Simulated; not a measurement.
# GePH (triplet): wB97M-V, B2PLYP over vertical spin and charge gaps, def2-QZVPP

How well do these functionals follow the top wave-function level for GePH (triplet) over vertical spin and charge gaps?

Computed with an electronic-structure code, Gaussian basis. Level: def2-QZVPP, all electrons in the functionals, frozen cores in the correlation of double hybrids and RPA.

Plan: wB97M-V, B2PLYP, at charge 0, triplet; charge 0, singlet; charge 0, quintet; charge 1, doublet; charge 1, quartet.

10 further runs of the same task are left out: 10 set aside as unsound or not needed. Runs told in other sessions of the task aren't counted.

## (1) The geometry

The geometry is a PBE0/def2-TZVP stationary point (not a proven minimum). No spin-orbit coupling is included. The filled d shell of Ge may be among the frozen orbitals whatever the setting's name suggests.

3 atoms, charge 0, spin multiplicity 3.

Atoms are counted from 1 here; the program's logs count them from 0.

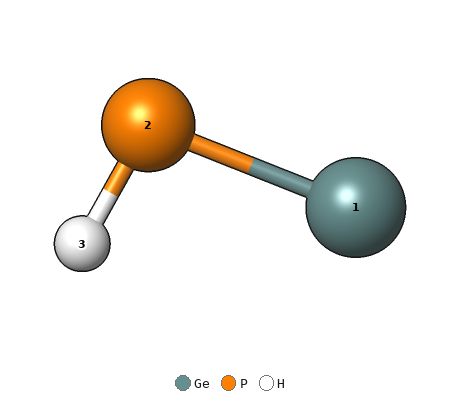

The geometry (germanium teal, phosphorus orange, hydrogen white); atoms are numbered from 1 in the order of the file.

Coordinates:

```xyz
3
GeHP
Ge    0.0000    0.0173    0.7207
P     0.0000   -0.0836   -1.6293
H     0.0000    1.3248   -1.8741
```

No dispersion term is added; wB97M-V holds VV10 nonlocal correlation.

The geometry shown and the zero of energy belong to the point charge 0, triplet. The yardstick, RCCSD(T), and other wave-function levels (R restricted, U unrestricted, valence and pair active spaces) come from earlier runs.

## (2) wB97M-V, charge 0, triplet

File in.yaml:

```yaml
crystal:
  periodic: [false, false, false]
  atoms:
    - {symbol: Ge, position_ang: [0.000000, 0.017255, 0.720743]}
    - {symbol: P, position_ang: [0.000000, -0.083577, -1.629309]}
    - {symbol: H, position_ang: [0.000000, 1.324792, -1.874064]}
basis:
  gaussian: {orbitals: "def2-QZVPP.json"}
magnetization: {spin_polarized: true, initial_magnetization: 2}
hamiltonian: {xc: {name: wB97M-V}}
output: {orbitals: {seedname: orbitals}}
```

Run with:

```bash
dft run in.yaml --threads 1 --pin off --events-out ev --progress --plain --max-ram 2393MiB
```

The log of the run:

```text
Functional definition: wB97M-V
  name "wB97M-V"
  cite "Mardirossian & Head-Gordon, J. Chem. Phys. 144, 214110 (2016) doi:10.1063/1.4952647"
  cite "Becke, J. Chem. Phys. 107, 8554 (1997) doi:10.1063/1.475007"
  cite "Vydrov & Van Voorhis, J. Chem. Phys. 133, 244103 (2010) doi:10.1063/1.3521275"
  # Of w^i u^j: cxij and so on, Table III.
  parameter omega = 0.3/bohr
  parameter cx = 0.15
  parameter cx01 = 1.007
  parameter cx10 = 0.259
  parameter css00 = 0.443
  parameter css04 = -1.437
  parameter css10 = -4.535
  parameter css20 = -3.390
  parameter css43 = 4.278
  parameter cos00 = 1.000
  parameter cos10 = 1.358
  parameter cos20 = 2.924
  parameter cos21 = -8.812
  parameter cos60 = -1.390
  parameter cos61 = 9.142
  parameter b = 6.0
  parameter c = 0.01
  gx(w, u) = 1 - cx + cx01*u + cx10*w
  gss(w, u) = css00 + css04*u^4 + css10*w + css20*w^2 + css43*w^4*u^3
  gos(w, u) = cos00 + cos10*w + (cos20 + cos21*u)*w^2 + (cos60 + cos61*u)*w^6
  exchange = spin_sum(e_x_unif_sr(omega)*gx(b97_w, b97_u_x)) + cx*exact_x_sr(omega) + exact_x_lr(omega)
  correlation = spin_sum(e_c_pw_mod_same_spin*gss(b97_w, b97_u_same))
      + integral(e_c_pw_mod_opposite_spin*gos(b97_w_opposite, b97_u_opposite)) + vv10(b, c)
944 factors; their error is unknown
171 factors; integrals over basis functions are off by at most 4.4e-5 eV
mean field evaluation 1: about -65817.3191 eV, gradient 1.3e1 eV
mean field evaluation 2: about -65817.4083 eV, gradient 1.5e1 eV
mean field evaluation 4: about -65818.3057 eV, gradient 8.9e-1 eV
mean field evaluation 8: about -65818.4032 eV, gradient 5.6e-2 eV
mean field evaluation 16: about -65818.4036 eV, gradient 1.9e-3 eV
mean field evaluation 32: about -65818.8517 eV, gradient 5.4e-2 eV
mean field -65818.85174998 eV, -2418.7981881918 hartree, gradient 1.7e-5 eV, S^2 2.004752; 3 other end points of the search recorded, 0 dependent functions left out
reference -65818.85178669 eV, -2418.7981895407 hartree; 25, 23 occupied and 164, 166 virtual orbitals, 944 factors
Total energy: -65818.85178669 eV, -2418.7981895407 hartree
```

It took 51 s on 1 thread of Intel Xeon 6975P-C, shared host; peak memory 0.81 GiB.

From the report: ⟨S²⟩ of the determinant 2.005 (pure triplet: 2.00).

## (3) wB97M-V, charge 0, singlet

in.yaml: that of step 2 with these lines changed.

```diff
@@ -8,3 +8,3 @@
   gaussian: {orbitals: "def2-QZVPP.json"}
-magnetization: {spin_polarized: true, initial_magnetization: 2}
+magnetization: {spin_polarized: true, initial_magnetization: 0}
 hamiltonian: {xc: {name: wB97M-V}}
```

The command is unchanged.

The log of the run:

```text
Functional definition: wB97M-V
  name "wB97M-V"
  cite "Mardirossian & Head-Gordon, J. Chem. Phys. 144, 214110 (2016) doi:10.1063/1.4952647"
  cite "Becke, J. Chem. Phys. 107, 8554 (1997) doi:10.1063/1.475007"
  cite "Vydrov & Van Voorhis, J. Chem. Phys. 133, 244103 (2010) doi:10.1063/1.3521275"
  # Of w^i u^j: cxij and so on, Table III.
  parameter omega = 0.3/bohr
  parameter cx = 0.15
  parameter cx01 = 1.007
  parameter cx10 = 0.259
  parameter css00 = 0.443
  parameter css04 = -1.437
  parameter css10 = -4.535
  parameter css20 = -3.390
  parameter css43 = 4.278
  parameter cos00 = 1.000
  parameter cos10 = 1.358
  parameter cos20 = 2.924
  parameter cos21 = -8.812
  parameter cos60 = -1.390
  parameter cos61 = 9.142
  parameter b = 6.0
  parameter c = 0.01
  gx(w, u) = 1 - cx + cx01*u + cx10*w
  gss(w, u) = css00 + css04*u^4 + css10*w + css20*w^2 + css43*w^4*u^3
  gos(w, u) = cos00 + cos10*w + (cos20 + cos21*u)*w^2 + (cos60 + cos61*u)*w^6
  exchange = spin_sum(e_x_unif_sr(omega)*gx(b97_w, b97_u_x)) + cx*exact_x_sr(omega) + exact_x_lr(omega)
  correlation = spin_sum(e_c_pw_mod_same_spin*gss(b97_w, b97_u_same))
      + integral(e_c_pw_mod_opposite_spin*gos(b97_w_opposite, b97_u_opposite)) + vv10(b, c)
944 factors; their error is unknown
171 factors; integrals over basis functions are off by at most 4.4e-5 eV
mean field evaluation 1: about -65817.1598 eV, gradient 1.9e1 eV
mean field evaluation 2: about -65814.6770 eV, gradient 3.0e1 eV
mean field evaluation 4: about -65819.7064 eV, gradient 1.2e0 eV
mean field evaluation 8: about -65819.7195 eV, gradient 8.6e-2 eV
mean field evaluation 16: about -65819.8104 eV, gradient 1.1e-3 eV
mean field evaluation 32: about -65819.5916 eV, gradient 1.3e0 eV
mean field -65819.81040850 eV, -2418.8334182424 hartree, gradient 1.5e-5 eV, S^2 0.000000; 3 other end points of the search recorded, 0 dependent functions left out
reference -65819.81044593 eV, -2418.8334196182 hartree; 24, 24 occupied and 165, 165 virtual orbitals, 944 factors
Total energy: -65819.81044593 eV, -2418.8334196182 hartree
```

It took 35 s on 1 thread of Intel Xeon 6975P-C, shared host; peak memory 0.82 GiB.

From the report: ⟨S²⟩ of the determinant 0.000 (pure singlet: 0.00).

From charge 0, triplet: -92.5 kJ/mol.

## (4) wB97M-V, charge 0, quintet

in.yaml: that of step 3 with these lines changed.

```diff
@@ -8,3 +8,3 @@
   gaussian: {orbitals: "def2-QZVPP.json"}
-magnetization: {spin_polarized: true, initial_magnetization: 0}
+magnetization: {spin_polarized: true, initial_magnetization: 4}
 hamiltonian: {xc: {name: wB97M-V}}
```

Launched as before.

The log of the run:

```text
Functional definition: wB97M-V
  name "wB97M-V"
  cite "Mardirossian & Head-Gordon, J. Chem. Phys. 144, 214110 (2016) doi:10.1063/1.4952647"
  cite "Becke, J. Chem. Phys. 107, 8554 (1997) doi:10.1063/1.475007"
  cite "Vydrov & Van Voorhis, J. Chem. Phys. 133, 244103 (2010) doi:10.1063/1.3521275"
  # Of w^i u^j: cxij and so on, Table III.
  parameter omega = 0.3/bohr
  parameter cx = 0.15
  parameter cx01 = 1.007
  parameter cx10 = 0.259
  parameter css00 = 0.443
  parameter css04 = -1.437
  parameter css10 = -4.535
  parameter css20 = -3.390
  parameter css43 = 4.278
  parameter cos00 = 1.000
  parameter cos10 = 1.358
  parameter cos20 = 2.924
  parameter cos21 = -8.812
  parameter cos60 = -1.390
  parameter cos61 = 9.142
  parameter b = 6.0
  parameter c = 0.01
  gx(w, u) = 1 - cx + cx01*u + cx10*w
  gss(w, u) = css00 + css04*u^4 + css10*w + css20*w^2 + css43*w^4*u^3
  gos(w, u) = cos00 + cos10*w + (cos20 + cos21*u)*w^2 + (cos60 + cos61*u)*w^6
  exchange = spin_sum(e_x_unif_sr(omega)*gx(b97_w, b97_u_x)) + cx*exact_x_sr(omega) + exact_x_lr(omega)
  correlation = spin_sum(e_c_pw_mod_same_spin*gss(b97_w, b97_u_same))
      + integral(e_c_pw_mod_opposite_spin*gos(b97_w_opposite, b97_u_opposite)) + vv10(b, c)
944 factors; their error is unknown
171 factors; integrals over basis functions are off by at most 4.4e-5 eV
mean field evaluation 1: about -65816.4892 eV, gradient 7.7e0 eV
mean field evaluation 2: about -65816.7437 eV, gradient 5.2e0 eV
mean field evaluation 4: about -65816.8060 eV, gradient 4.9e-1 eV
mean field evaluation 8: about -65816.8123 eV, gradient 7.8e-2 eV
mean field evaluation 16: about -65816.9031 eV, gradient 7.1e-4 eV
mean field -65816.90309620 eV, -2418.7265764863 hartree, gradient 4.1e-5 eV, S^2 6.008320; 0 other end points of the search recorded, 0 dependent functions left out
reference -65816.90313215 eV, -2418.7265778073 hartree; 26, 22 occupied and 163, 167 virtual orbitals, 944 factors
Total energy: -65816.90313215 eV, -2418.7265778073 hartree
```

It took 12 s on 1 thread of Intel Xeon 6975P-C, shared host; peak memory 0.59 GiB.

From the report: ⟨S²⟩ of the determinant 6.008 (pure quintet: 6.00).

From charge 0, triplet: +188.0 kJ/mol.

## (5) wB97M-V, charge 1, doublet

in.yaml: that of step 4 with these lines changed.

```diff
@@ -8,3 +8,4 @@
   gaussian: {orbitals: "def2-QZVPP.json"}
-magnetization: {spin_polarized: true, initial_magnetization: 4}
+total_charge: 1
+magnetization: {spin_polarized: true, initial_magnetization: 1}
 hamiltonian: {xc: {name: wB97M-V}}
```

Same command.

The log of the run:

```text
Functional definition: wB97M-V
  name "wB97M-V"
  cite "Mardirossian & Head-Gordon, J. Chem. Phys. 144, 214110 (2016) doi:10.1063/1.4952647"
  cite "Becke, J. Chem. Phys. 107, 8554 (1997) doi:10.1063/1.475007"
  cite "Vydrov & Van Voorhis, J. Chem. Phys. 133, 244103 (2010) doi:10.1063/1.3521275"
  # Of w^i u^j: cxij and so on, Table III.
  parameter omega = 0.3/bohr
  parameter cx = 0.15
  parameter cx01 = 1.007
  parameter cx10 = 0.259
  parameter css00 = 0.443
  parameter css04 = -1.437
  parameter css10 = -4.535
  parameter css20 = -3.390
  parameter css43 = 4.278
  parameter cos00 = 1.000
  parameter cos10 = 1.358
  parameter cos20 = 2.924
  parameter cos21 = -8.812
  parameter cos60 = -1.390
  parameter cos61 = 9.142
  parameter b = 6.0
  parameter c = 0.01
  gx(w, u) = 1 - cx + cx01*u + cx10*w
  gss(w, u) = css00 + css04*u^4 + css10*w + css20*w^2 + css43*w^4*u^3
  gos(w, u) = cos00 + cos10*w + (cos20 + cos21*u)*w^2 + (cos60 + cos61*u)*w^6
  exchange = spin_sum(e_x_unif_sr(omega)*gx(b97_w, b97_u_x)) + cx*exact_x_sr(omega) + exact_x_lr(omega)
  correlation = spin_sum(e_c_pw_mod_same_spin*gss(b97_w, b97_u_same))
      + integral(e_c_pw_mod_opposite_spin*gos(b97_w_opposite, b97_u_opposite)) + vv10(b, c)
944 factors; their error is unknown
171 factors; integrals over basis functions are off by at most 4.4e-5 eV
mean field evaluation 1: about -65805.9041 eV, gradient 2.5e1 eV
mean field evaluation 2: about -65799.7665 eV, gradient 4.3e1 eV
mean field evaluation 4: about -65810.8093 eV, gradient 2.5e0 eV
mean field evaluation 8: about -65810.8408 eV, gradient 1.9e-1 eV
mean field evaluation 16: about -65810.9399 eV, gradient 5.4e-2 eV
mean field evaluation 32: about -65810.9408 eV, gradient 8.0e-5 eV
mean field -65811.64835627 eV, -2418.5334683556 hartree, gradient 1.6e-5 eV, S^2 0.752267; 4 other end points of the search recorded, 0 dependent functions left out
reference -65811.64839810 eV, -2418.5334698929 hartree; 24, 23 occupied and 165, 166 virtual orbitals, 944 factors
Total energy: -65811.64839810 eV, -2418.5334698929 hartree
```

Run time: 53 s. Hardware: 1 thread of Intel Xeon 6975P-C, shared host; peak memory 0.8 GiB.

From the report: ⟨S²⟩ of the determinant 0.752 (pure doublet: 0.75).

From charge 0, triplet: +695.0 kJ/mol.

## (6) wB97M-V, charge 1, quartet

in.yaml: that of step 5 with these lines changed.

```diff
@@ -9,3 +9,3 @@
 total_charge: 1
-magnetization: {spin_polarized: true, initial_magnetization: 1}
+magnetization: {spin_polarized: true, initial_magnetization: 3}
 hamiltonian: {xc: {name: wB97M-V}}
```

Same command.

The log of the run:

```text
Functional definition: wB97M-V
  name "wB97M-V"
  cite "Mardirossian & Head-Gordon, J. Chem. Phys. 144, 214110 (2016) doi:10.1063/1.4952647"
  cite "Becke, J. Chem. Phys. 107, 8554 (1997) doi:10.1063/1.475007"
  cite "Vydrov & Van Voorhis, J. Chem. Phys. 133, 244103 (2010) doi:10.1063/1.3521275"
  # Of w^i u^j: cxij and so on, Table III.
  parameter omega = 0.3/bohr
  parameter cx = 0.15
  parameter cx01 = 1.007
  parameter cx10 = 0.259
  parameter css00 = 0.443
  parameter css04 = -1.437
  parameter css10 = -4.535
  parameter css20 = -3.390
  parameter css43 = 4.278
  parameter cos00 = 1.000
  parameter cos10 = 1.358
  parameter cos20 = 2.924
  parameter cos21 = -8.812
  parameter cos60 = -1.390
  parameter cos61 = 9.142
  parameter b = 6.0
  parameter c = 0.01
  gx(w, u) = 1 - cx + cx01*u + cx10*w
  gss(w, u) = css00 + css04*u^4 + css10*w + css20*w^2 + css43*w^4*u^3
  gos(w, u) = cos00 + cos10*w + (cos20 + cos21*u)*w^2 + (cos60 + cos61*u)*w^6
  exchange = spin_sum(e_x_unif_sr(omega)*gx(b97_w, b97_u_x)) + cx*exact_x_sr(omega) + exact_x_lr(omega)
  correlation = spin_sum(e_c_pw_mod_same_spin*gss(b97_w, b97_u_same))
      + integral(e_c_pw_mod_opposite_spin*gos(b97_w_opposite, b97_u_opposite)) + vv10(b, c)
944 factors; their error is unknown
171 factors; integrals over basis functions are off by at most 4.4e-5 eV
mean field evaluation 1: about -65808.6695 eV, gradient 1.5e1 eV
mean field evaluation 2: about -65809.4613 eV, gradient 1.2e1 eV
mean field evaluation 4: about -65809.9841 eV, gradient 1.1e0 eV
mean field evaluation 8: about -65809.9942 eV, gradient 5.0e-2 eV
mean field evaluation 16: about -65810.0847 eV, gradient 1.5e-3 eV
mean field evaluation 32: about -65810.0847 eV, gradient 1.8e-5 eV
mean field -65810.08470647 eV, -2418.4760052853 hartree, gradient 1.8e-5 eV, S^2 3.758876; 1 other end points of the search recorded, 0 dependent functions left out
reference -65810.08474727 eV, -2418.4760067845 hartree; 25, 22 occupied and 164, 167 virtual orbitals, 944 factors
Total energy: -65810.08474727 eV, -2418.4760067845 hartree
```

It took 30 s on 1 thread of Intel Xeon 6975P-C, shared host; peak memory 0.8 GiB.

From the report: ⟨S²⟩ of the determinant 3.759 (pure quartet: 3.75).

From charge 0, triplet: +845.9 kJ/mol.

[end of part 1 of 2]
